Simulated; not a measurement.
Single-point calculation, with input and output: Co

System: Co (P-3m1, 4 atoms in the cell).
Method: DFT r2SCAN, scalar-relativistic, plane waves, PAW, spin-polarised.

The structure derives from a Materials Project entry. It belongs to a series of runs on one base structure; here: the relaxed cell repeated 2 times. Figures and captions count atoms from 1; the log counts them from 0 in places.

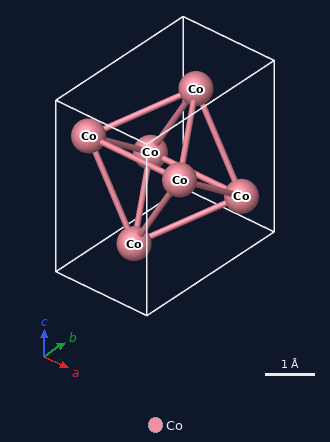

Fig. 1: The input geometry (ball-and-stick view of the cell of the calculation, seen at an oblique angle). An atom can appear more than once, as a periodic image.

Input file
```yaml
crystal:
  lattice:
    - [-2.4730079999, 0.0, 0.0]
    - [0.0, 0.0, -4.0346288822]
    - [0.0, -4.2833755033, 0.0]
  atoms:
    - { symbol: Co, position: [0.0, 0.743266352, 0.3333333333], spin: 2.1 }
    - { symbol: Co, position: [0.5, 0.743266352, 0.8333333333], spin: 2.1 }
    - { symbol: Co, position: [0.5, 0.256733648, 0.1666666667], spin: 2.1 }
    - { symbol: Co, position: [0.0, 0.256733648, 0.6666666667], spin: 2.1 }
basis:
  ecutwfc: 500
kpoints:
  mp_grid: { grid: [24, 16, 14] }
hamiltonian:
  xc: r2scan
scf:
  occupations: { method: gaussian, width: 0.15 }
output:
  forces: true
  stress: true
  eigenvalues: true
  populations: true
  write_density: true
  write_potential: true
  elf: true
  volumetric_format: npy
magnetization:
  spin_polarized: true
```

Launch command:
```bash
dft run input.yaml --threads 2 --pin off --max-ram 5120MiB --backend cpu --events-out ev --progress --plain --runs-dir out
```

The program's output
```
Engine: dft, x86_64-unknown-linux-gnu
Pseudopotentials: kind: paw
Pseudopotential: Co, paw, valence charge 17, recommended cutoff 500 eV (meta_gga), Co.paw
Functional definition: r2SCAN
  parameter k0 = 0.174
  parameter k1 = 0.065
  parameter a1 = 4.9479
  exchange = r2scan_x(k0 = k0, k1 = k1, a1 = a1)
  correlation = r2scan_c
Crystal: 4 atoms, lattice volume = 42.738 Å³
Basis set: ecut = 500 eV, 1077 PW (Γ), exchange–correlation on 80×120×128 points (64 copies of the dense FFT grid, shifted against one another)
Bands: 46, of which v1, the nominal top of the filled ones, is band 34 counted from 1 (33 counted from 0)
Symmetry: 8 space group operations
Space group: P-3m1 (ITA 164), of the structure as read, at distance tolerance 3.5e-5 Å
Magnetic group: BNS 164.85 (UNI 1315), of the structure as read, at distance tolerance 3.5e-5 Å
k-points: 1482 of 5376
Non-local potential: Co, projectors of the file, l = 0: 3, l = 1: 2, l = 2: 3, l = 3: 1
PAW form: soft (Blöchl's): semilocal exchange-correlation on the pseudo side does not see the compensation charge
PAW frozen core: Co, regenerated for the run's functional (the file was generated under x = pbe(κ = 0.804, μ = 0.2195149727645171), c = pbe(β = 0.06672455060314922))
PAW one-centre angular grid: Co, 590 points (default); XC on 160 Gauss nodes
Initial density: superposition of atomic densities (chi_scale 0.1, normalization cell)
Starting moments: Σ|m| = 8.4 μB on 4 of 4 sites
Initial wavefunctions: pseudopotential atomic-orbital guess
Functional: x = r2scan, c = r2scan; τ floored in thin density (d = 2e-4 eV/Å³)
SCF iter   1: F=—  HF=-20524.212353 eV  |F-HF|=—  |Δ(HF+E_count)|=         —  Δρ=9.97e-2 (↑2.59e-2 ↓9.97e-2)  dr2=3.92e0  dr2_τ=3.39e-2  dr2_m=5.82e-1  M=7.762 μB ∫|m|=8.228 μB  β_m=1.00  ethr=3.10e-3  ⟨swp⟩=5.7  Hψ=446055  notcnv=0  defer=1250
Mixer restart at iter 1: flushing history
preconditioner: auto → Kerker (q_TF=auto, 2.948 Å⁻¹)  [metal: Δε(μ)=0.001 eV  Ē_g=9.736 eV  σ=0.150 eV  W_gap=0.00  n_scr=16 (ndim 8)  ℏωp=34.1 eV  f_vac=0.000  D(μ)=2.94/eV (n_scr^D=38)]
spin=Collinear: Kerker preconditioning applied to the charge; magnetization (m = ρ↑ − ρ↓) channel mixes plain (no charge-response kernel on spin).
SCF iter   2: F=—  HF=-20523.512485 eV  |F-HF|=—  |Δ(HF+E_count)|=   7.00e-1  Δρ=2.43e-2 (↑9.13e-3 ↓2.43e-2)  dr2=3.13e-1  dr2_τ=3.39e-2  dr2_m=4.48e-2  M=7.551 μB ∫|m|=8.500 μB  β_m=1.00  ethr=3.10e-3  ⟨swp⟩=2.5  Hψ=230842  notcnv=0  defer=11501  κ⁻¹=1.0e0(r=1)
SCF iter   3: F=—  HF=-20524.623657 eV  |F-HF|=—  |Δ(HF+E_count)|=    1.11e0  Δρ=9.48e-3 (↑7.25e-3 ↓9.48e-3)  dr2=4.74e-2  dr2_τ=1.84e-3  dr2_m=1.68e-3  M=7.384 μB ∫|m|=8.577 μB  β_m=1.00  ethr=4.61e-4  ⟨swp⟩=2.1  Hψ=182633  notcnv=0  defer=11586  κ⁻¹=2.4e-2(r=2)
SCF iter   4: F=—  HF=-20525.237200 eV  |F-HF|=—  |Δ(HF+E_count)|=         —  Δρ=1.05e-2 (↑5.74e-3 ↓1.05e-2)  dr2=4.42e-2  dr2_τ=1.03e-3  dr2_m=4.11e-3  M=7.271 μB ∫|m|=8.497 μB  β_m=1.00  ethr=6.97e-5  ⟨swp⟩=2.0  Hψ=216049  notcnv=0  defer=11576
Mixer restart at iter 4: flushing history
SCF iter   5: F=—  HF=-20525.380778 eV  |F-HF|=—  |Δ(HF+E_count)|=         —  Δρ=1.84e-2 (↑4.91e-3 ↓1.84e-2)  dr2=9.40e-2  dr2_τ=9.50e-4  dr2_m=3.37e-2  M=7.489 μB ∫|m|=8.697 μB  β_m=1.00  ethr=6.50e-5  ⟨swp⟩=2.0  Hψ=202097  notcnv=0  defer=11594
Mixer restart at iter 5: flushing history
SCF iter   6: F=—  HF=-20526.157824 eV  |F-HF|=—  |Δ(HF+E_count)|=   7.77e-1  Δρ=4.20e-2 (↑2.15e-2 ↓4.20e-2)  dr2=9.10e-1  dr2_τ=2.16e-3  dr2_m=4.86e-2  M=7.149 μB ∫|m|=8.410 μB  β_m=1.00  ethr=7.35e-5  ⟨swp⟩=2.0  Hψ=262086  notcnv=0  defer=11594
SCF iter   7: F=—  HF=-20526.092799 eV  |F-HF|=—  |Δ(HF+E_count)|=   6.50e-2  Δρ=1.48e-2 (↑1.06e-2 ↓1.48e-2)  dr2=1.82e-1  dr2_τ=9.56e-3  dr2_m=1.92e-3  M=7.117 μB ∫|m|=8.373 μB  β_m=1.00  ethr=7.35e-5  ⟨swp⟩=2.0  Hψ=283022  notcnv=0  defer=11780  κ⁻¹=1.0e0(r=1)
SCF iter   8: F=—  HF=-20526.131136 eV  |F-HF|=—  |Δ(HF+E_count)|=   3.83e-2  Δρ=4.73e-3 (↑4.26e-3 ↓4.73e-3)  dr2=3.05e-2  dr2_τ=2.04e-4  dr2_m=3.91e-5  M=7.092 μB ∫|m|=8.342 μB  β_m=1.00  ethr=7.35e-5  ⟨swp⟩=2.0  Hψ=262073  notcnv=0  defer=11776  κ⁻¹=4.4e-2(r=2)
SCF iter   9: F=—  HF=-20526.135188 eV  |F-HF|=—  |Δ(HF+E_count)|=   4.05e-3  Δρ=2.94e-3 (↑2.65e-3 ↓2.94e-3)  dr2=1.09e-2  dr2_τ=1.84e-4  dr2_m=2.93e-5  M=7.077 μB ∫|m|=8.319 μB  β_m=1.00  ethr=4.48e-5  ⟨swp⟩=1.0  Hψ=142047  notcnv=0  defer=11773  κ⁻¹=1.7e-3(r=3)
SCF iter  10: F=—  HF=-20526.129542 eV  |F-HF|=—  |Δ(HF+E_count)|=   5.65e-3  Δρ=2.21e-3 (↑1.84e-3 ↓2.21e-3)  dr2=2.26e-3  dr2_τ=5.45e-5  dr2_m=1.72e-5  M=7.051 μB ∫|m|=8.278 μB  β_m=1.00  ethr=1.60e-5  ⟨swp⟩=2.0  Hψ=225466  notcnv=0  defer=11772  κ⁻¹=1.9e-4(r=4)
SCF iter  11: F=—  HF=-20526.133715 eV  |F-HF|=—  |Δ(HF+E_count)|=   4.17e-3  Δρ=1.47e-3 (↑1.23e-3 ↓1.47e-3)  dr2=1.72e-3  dr2_τ=5.20e-6  dr2_m=7.67e-6  M=7.056 μB ∫|m|=8.282 μB  β_m=1.00  ethr=3.32e-6  ⟨swp⟩=2.0  Hψ=239818  notcnv=0  defer=11772  κ⁻¹=2.6e-5(r=5)
SCF iter  12: F=—  HF=-20526.133952 eV  |F-HF|=—  |Δ(HF+E_count)|=   2.38e-4  Δρ=2.73e-4 (↑2.73e-4 ↓2.64e-4)  dr2=8.33e-5  dr2_τ=7.26e-7  dr2_m=6.19e-7  M=7.066 μB ∫|m|=8.298 μB  β_m=1.00  ethr=2.53e-6  ⟨swp⟩=2.1  Hψ=192674  notcnv=0  defer=11772  κ⁻¹=8.7e-6(r=6)
SCF iter  13: F=—  HF=-20526.133410 eV  |F-HF|=—  |Δ(HF+E_count)|=   5.42e-4  Δρ=6.15e-4 (↑4.59e-4 ↓6.15e-4)  dr2=2.28e-4  dr2_τ=1.65e-6  dr2_m=3.48e-6  M=7.068 μB ∫|m|=8.304 μB  β_m=1.00  ethr=1.22e-7  ⟨swp⟩=2.0  Hψ=237365  notcnv=0  defer=11772  κ⁻¹=3.5e-6(r=7)
SCF iter  14: F=—  HF=-20526.133967 eV  |F-HF|=—  |Δ(HF+E_count)|=   5.56e-4  Δρ=1.76e-4 (↑1.15e-4 ↓1.76e-4)  dr2=1.87e-5  dr2_τ=6.69e-8  dr2_m=4.83e-7  M=7.061 μB ∫|m|=8.294 μB  β_m=1.00  ethr=1.22e-7  ⟨swp⟩=2.0  Hψ=237799  notcnv=0  defer=11772  κ⁻¹=1.7e-6(r=8)
SCF iter  15: F=—  HF=-20526.133967 eV  |F-HF|=—  |Δ(HF+E_count)|=   7.97e-7  Δρ=1.25e-4 (↑1.24e-4 ↓1.25e-4)  dr2=1.28e-5  dr2_τ=6.17e-8  dr2_m=2.21e-8  M=7.061 μB ∫|m|=8.294 μB  β_m=1.00  ethr=2.75e-8  ⟨swp⟩=1.0  Hψ=136456  notcnv=0  defer=11772  κ⁻¹=1.9e-6(r=8)
SCF iter  16: F=—  HF=-20526.133957 eV  |F-HF|=—  |Δ(HF+E_count)|=   1.00e-5  Δρ=4.97e-5 (↑4.97e-5 ↓2.90e-5)  dr2=7.99e-7  dr2_τ=2.35e-8  dr2_m=1.56e-7  M=7.061 μB ∫|m|=8.294 μB  β_m=1.00  ethr=1.89e-8  ⟨swp⟩=2.0  Hψ=188012  notcnv=0  defer=11772  κ⁻¹=1.3e-6(r=8)
SCF iter  17: F=—  HF=-20526.133957 eV  |F-HF|=—  |Δ(HF+E_count)|=   9.87e-8  Δρ=1.57e-5 (↑1.52e-5 ↓1.57e-5)  dr2=9.29e-8  dr2_τ=1.44e-8  dr2_m=1.55e-8  M=7.062 μB ∫|m|=8.295 μB  β_m=1.00  ethr=1.18e-9  ⟨swp⟩=2.0  Hψ=225922  notcnv=0  defer=11772  κ⁻¹=1.7e-7(r=8)
SCF iter  18: F=—  HF=-20526.133957 eV  |F-HF|=—  |Δ(HF+E_count)|=   4.32e-7  Δρ=1.43e-5 (↑1.08e-5 ↓1.43e-5)  dr2=1.19e-7  dr2_τ=2.63e-9  dr2_m=3.15e-9  M=7.062 μB ∫|m|=8.295 μB  β_m=1.00  ethr=1.37e-10  ⟨swp⟩=2.2  Hψ=239633  notcnv=0  defer=11772  κ⁻¹=9.6e-7(r=8)
SCF iter  19: F=—  HF=-20526.133957 eV  |F-HF|=—  |Δ(HF+E_count)|=   7.13e-7  Δρ=8.95e-6 (↑3.47e-6 ↓8.95e-6)  dr2=2.80e-8  dr2_τ=5.09e-10  dr2_m=4.46e-9  M=7.062 μB ∫|m|=8.295 μB  β_m=1.00  ethr=1.37e-10  ⟨swp⟩=2.0  Hψ=207891  notcnv=0  defer=11772  κ⁻¹=1.3e-6(r=8)
SCF iter  20: F=—  HF=-20526.133958 eV  |F-HF|=—  |Δ(HF+E_count)|=   3.69e-7  Δρ=3.31e-6 (↑2.68e-6 ↓3.31e-6)  dr2=2.61e-9  dr2_τ=1.76e-10  dr2_m=5.12e-10  M=7.062 μB ∫|m|=8.295 μB  β_m=1.00  ethr=4.12e-11  ⟨swp⟩=2.0  Hψ=237047  notcnv=0  defer=11772  κ⁻¹=6.1e-7(r=8)
SCF iter  21: F=-20526.133958 eV  HF=-20526.133958 eV  |F-HF|=1.55e-9  |Δ(HF+E_count)|=   1.15e-7  Δρ=4.51e-6 (↑2.16e-6 ↓4.51e-6)  dr2=7.74e-9  dr2_τ=6.72e-11  dr2_m=9.22e-10  M=7.061 μB ∫|m|=8.294 μB  ethr=3.84e-12  ⟨swp⟩=10.4  Hψ=925231  notcnv=0
SCF 1 converged in 21 iterations: F = -20526.133958 eV  dr2 = 7.74e-9
  greatest PAW one-centre occupation: 1.004 electrons in one spin orbital (limit 2), on the Co atom at site 3 (counted from 0), in its partial waves of l = 1
```

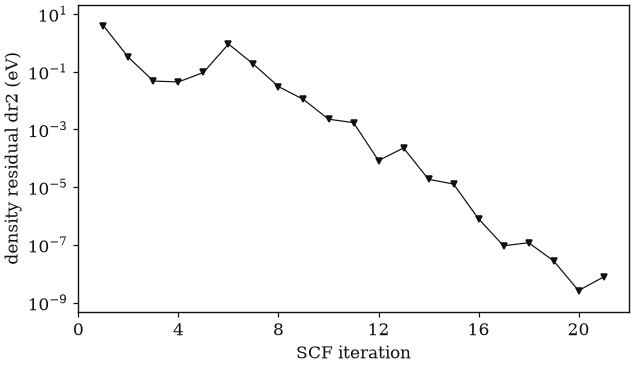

Fig. 2: Convergence of the self-consistent field: density residual dr2 against the SCF iteration. The residual falls unevenly and jumps up by a factor of two or more 4 times on the way down.

```
this state was not tested for a lower state beside it, because the mixer in use, unlike msr1, does not test its closes by its own steps (another_mixer; see scf.mixing.algorithm and scf.lower_state_search)
SCF converged after 21 iterations
Magnetization: 7.0615 μB (37.5307 up, 30.4693 down)
Absolute magnetization: 8.3018 μB (∫|ρ↑−ρ↓|, with the PAW one-centre terms)
Spin contamination: 0.2704 ħ² per cell (⟨S²⟩ above its minimum at these occupations)
Per-site moments (μB) at R_I (Å): [(1.9054730922561196, 1.0012689307283775), (1.9054730922561203, 1.0012689307283777), (1.90547309225612, 1.0012689307283775), (1.9054730922561203, 1.0012689307283777)]
Free energy (F): -20526.133958 eV
Harris-Foulkes:  -20526.133958 eV  (|F-HF|=1.55e-9)
Internal energy: -20526.108340 eV  (E = F + TS)
E sigma→0 (E₀):  -20526.121149 eV
Entropy (-TS):   -0.025618 eV (-6.405 meV/atom)
Fermi energy:    19.130054 eV
--- Per-component energies (eV) ---
  E_band       = -1055.255426
  E_kinetic    = 1817.739120
  E_local      = -11259.914192  (includes V_loc(G=0)·N_el)
  E_nonlocal   = 1823.960213
  E_hartree    = 4726.855246
  E_xc         = -631.275238
  E_vxc        = -920.845853  (∫ρ·V_xc dr)
  E_paw        = -6094.868297  (= ΣΔE_a)
  E_vpaw       = -2028.836579  (= ΣTr[D̂ρ^β])
  E_aug_tail   = 0.000146  (compensation charges beyond the density's cutoff)
  E_vtau       = 58.943253  (kinetic-family band-sum trace: ∫τ·v_τ [+ j·A + Jᵃ·Aᵃ] dr)
  E_ewald      = -10907.424512
  E_core_change = -1.180825  (= ΣΔE_core)
  E_smearing   = -0.025618  (= −TS)
  E_closure    = 0.000000  (closes the sum)
  Σ components = -20526.133958   (vs F -20526.133958, Δ=0.00e0)
--- Forces (eV/Å), atoms counted from 1 ---
  atom   1  Co    -0.00000000    -0.00047325    -0.02745880
  atom   2  Co    -0.00000000    -0.00047325    -0.02745880
  atom   3  Co     0.00000000     0.00047325     0.02745880
  atom   4  Co     0.00000000     0.00047325     0.02745880
  max |Σ_I F_I| component: 5.42e-20 eV/Å
--- Stress (GPa, compression-positive) ---
       -0.179680      -0.000000      -0.000000
       -0.000000      -0.393205       0.003628
       -0.000000       0.003626      -0.040076
  P = ⅓ Tr σ = -0.2043 GPa (-2.043 kbar)
--- Band table (eV; the first three rows and the last of 2964) ---
  k-point 0 ↑: bands = ["-81.3009", "-81.2449", "-81.2435", "-81.2262", "-43.2590", "-43.2034", "-43.1564", "-43.1032", "-43.0234", "-42.9984", "-42.9465", "-42.9464", "-42.9442", "-42.9189", "-42.8976", "-42.8975", "9.5351", "13.1898", "13.4670", "13.6303", "13.7984", "15.5101", "15.6405", "15.6746", "15.6763", "15.7352", "15.9992", "15.9993", "16.0010", "16.1340", "16.3413", "16.3417", "17.4633", "17.4638", "17.5838", "17.6480", "17.8704", "18.6743", "19.9905", "22.1921", "25.2031", "28.7715", "29.6801", "31.8314", "33.3355", "34.4801"]
  k-point 1 ↑: bands = ["-81.3003", "-81.2458", "-81.2432", "-81.2262", "-43.2576", "-43.2002", "-43.1542", "-43.1056", "-43.0225", "-42.9960", "-42.9496", "-42.9475", "-42.9435", "-42.9193", "-42.9007", "-42.8981", "9.5825", "13.2180", "13.4614", "13.6295", "13.8186", "15.5187", "15.5679", "15.6978", "15.7410", "15.7438", "15.9427", "15.9884", "16.0204", "16.1224", "16.3206", "16.3285", "17.2592", "17.4695", "17.5692", "17.6290", "17.8487", "18.9317", "19.5981", "22.6877", "25.2122", "28.4409", "29.4366", "32.2502", "33.6600", "34.5525"]
  k-point 2 ↑: bands = ["-81.2985", "-81.2485", "-81.2424", "-81.2262", "-43.2535", "-43.1907", "-43.1488", "-43.1108", "-43.0198", "-42.9896", "-42.9592", "-42.9505", "-42.9417", "-42.9207", "-42.9103", "-42.8997", "9.7239", "13.3002", "13.4158", "13.6459", "13.8781", "15.4686", "15.5441", "15.7612", "15.7658", "15.7943", "15.8206", "15.9606", "16.0779", "16.0802", "16.2467", "16.2908", "16.8915", "17.4855", "17.5101", "17.5820", "17.7930", "18.8958", "19.4720", "23.6859", "25.2405", "27.6905", "28.9747", "33.1680", "34.4721", "34.7672"]
  k-point 1481 ↓: bands = ["-78.1773", "-78.1773", "-78.1723", "-78.1723", "-40.2420", "-40.2420", "-40.2360", "-40.2360", "-39.9709", "-39.9709", "-39.9693", "-39.9693", "-39.9564", "-39.9564", "-39.9482", "-39.9482", "14.6202", "14.6202", "14.7537", "14.7537", "16.2792", "16.2792", "16.7064", "16.7064", "19.0312", "19.0312", "19.0379", "19.0379", "19.0715", "19.0715", "19.4136", "19.4136", "20.6716", "20.6716", "20.7162", "20.7162", "21.0950", "21.0950", "21.4711", "21.4711", "27.6307", "27.6307", "27.7236", "27.7236", "38.3446", "38.3446"]
--- Löwdin populations: 4 sites ---
  site symbol       q [e]    m [muB]
     0     Co     16.7596     1.8750
     1     Co     16.7596     1.8750
     2     Co     16.7596     1.8750
     3     Co     16.7596     1.8750
  spilling = 0.014143 (of n_electrons = 68.000000)
```

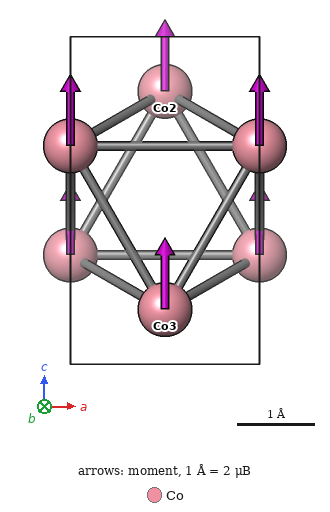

Fig. 3: Magnetic moments of the sites as pink arrows (ball-and-stick view of the cell of the calculation, along the b axis; atoms are numbered from 1 in the order of the input); small moments hardly show. The run is collinear, so the axis drawn is arbitrary. Site moments: all 4 Co atoms (1.91 μB). They are counted near the atoms and needn't add up to the moment of the cell.

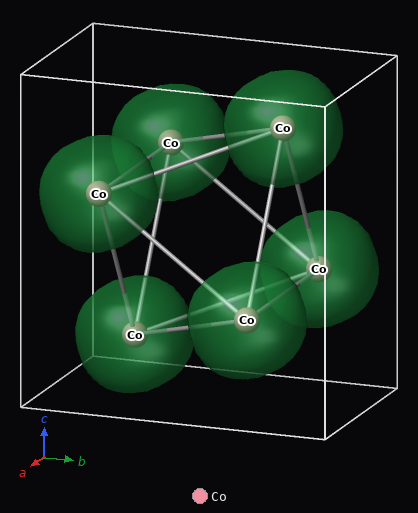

Fig. 4: Isosurface of the magnetisation density (up minus down) at +0.2 e/Å³ (green), seen slightly off an axis. Sticks mark near contacts. The outline is the calculation cell. The cell of the calculation (4 atoms) carries 7.1 μB net. Core electrons are frozen (PAW), so the fields are smoothed inside the atomic spheres.

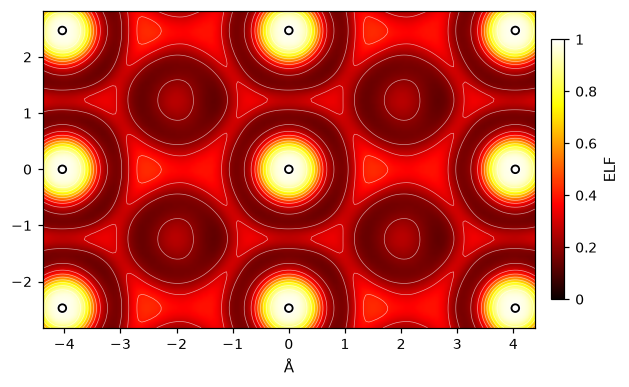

Fig. 5: ELF on the (101) plane of the calculation cell. Circles mark the nuclei in the plane (Co). Co–Co (2.47 Å): the ELF is about 0.25 at the midpoint; no shared electron pair. The strong features right at Co lie inside the PAW spheres (semicore, d or f shells) and say nothing about bonding.

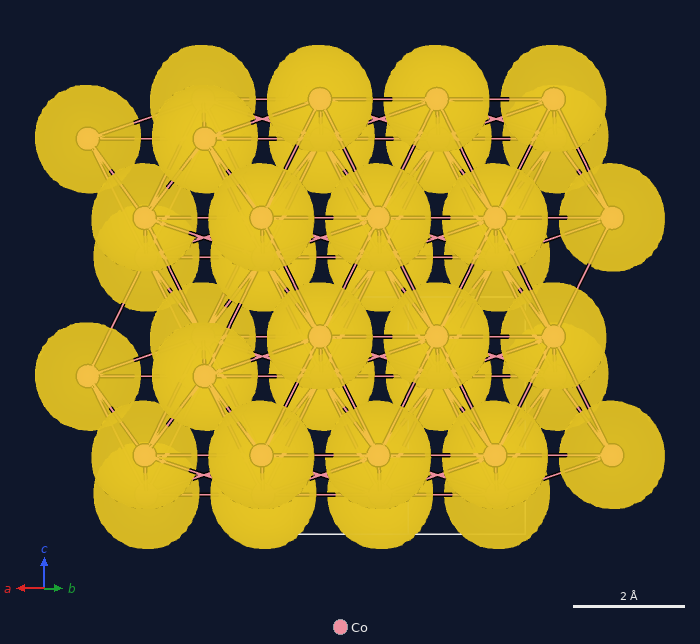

Fig. 6: Isosurface of the valence electron density at 0.5 e/Å³ (yellow), seen along [110]. Sticks mark near contacts. The outline is the calculation cell. At this value the density breaks into separate islands; it holds about 85 % of the electrons treated as valence (semicore included). It is pinched off along the Co–Co (2.43 Å), Co–Co (2.47 Å) and Co–Co (2.52 Å) contacts. On the grid the lowest density along these lines, outside the cores, is 0.38 e/Å³ (Co–Co, 2.43 Å), 0.35 e/Å³ (Co–Co, 2.47 Å) and 0.32 e/Å³ (Co–Co, 2.52 Å).

Results in brief

- outcome: converged
- space group (tolerance 0.01 Å): P-3m1 (164)
- electrons treated: 68
- free energy: −20526.1340 eV
- Fermi energy: 19.130 eV
- gap on the k-point mesh: none (metallic)
- net moment of the cell: 7.06 μB
- integrated absolute moment: 8.30 μB
- pressure: −0.20 GPa
- largest force (length of the vector): 0.027 eV/Å
- hardware: 2 threads of AMD EPYC (Zen 5), 32 GiB of memory available, shared host
- wall time: 4.1 min (CPU time 8 min)
- peak memory: 4.1 GiB

The electronic state found may not be the lowest one. The program warns: the state was not tested for a lower one.
